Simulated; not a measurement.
# How the atoms sit in MgSc₂S₄

MgSc₂S₄ in the cubic space group Fd3̄m; a = 10.581 Å. This is the relaxed structure, by PBEsol.

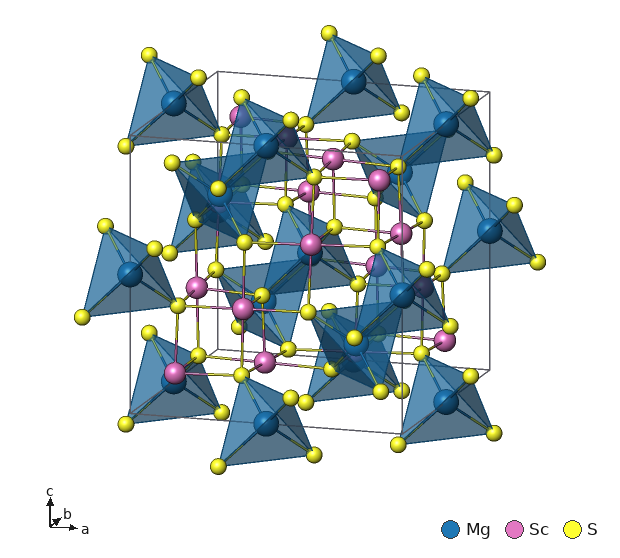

The Mg atoms sit inside the shaded polyhedra. The frame is the conventional cell. Atoms beyond the cell are drawn where they complete the neighbours of those inside.

Each Mg has four S neighbours, 2.44 Å away, at the corners of a regular tetrahedron. Each Sc has six S neighbours, 2.56 Å away, at the corners of an octahedron. No two MgS₄ tetrahedra have an atom in common. The ScS₆ octahedra share edges with one another. Each S is bound to one Mg and three Sc. Taken together, the bonds run through the whole crystal in three dimensions.

The conventional cell holds 8 formula units in 1184.5 Å³, which makes a density of 2.72 g/cm³. Whether MgSc₂S₄ takes this structure at room conditions isn't tested here.

Cost of the run (cell relaxation, PBEsol, MgSc2S4, 14 atoms, k-mesh 5×5×5, cutoff 420 eV): 15 s of wall time on 4 threads of Arm Neoverse V1, shared host.
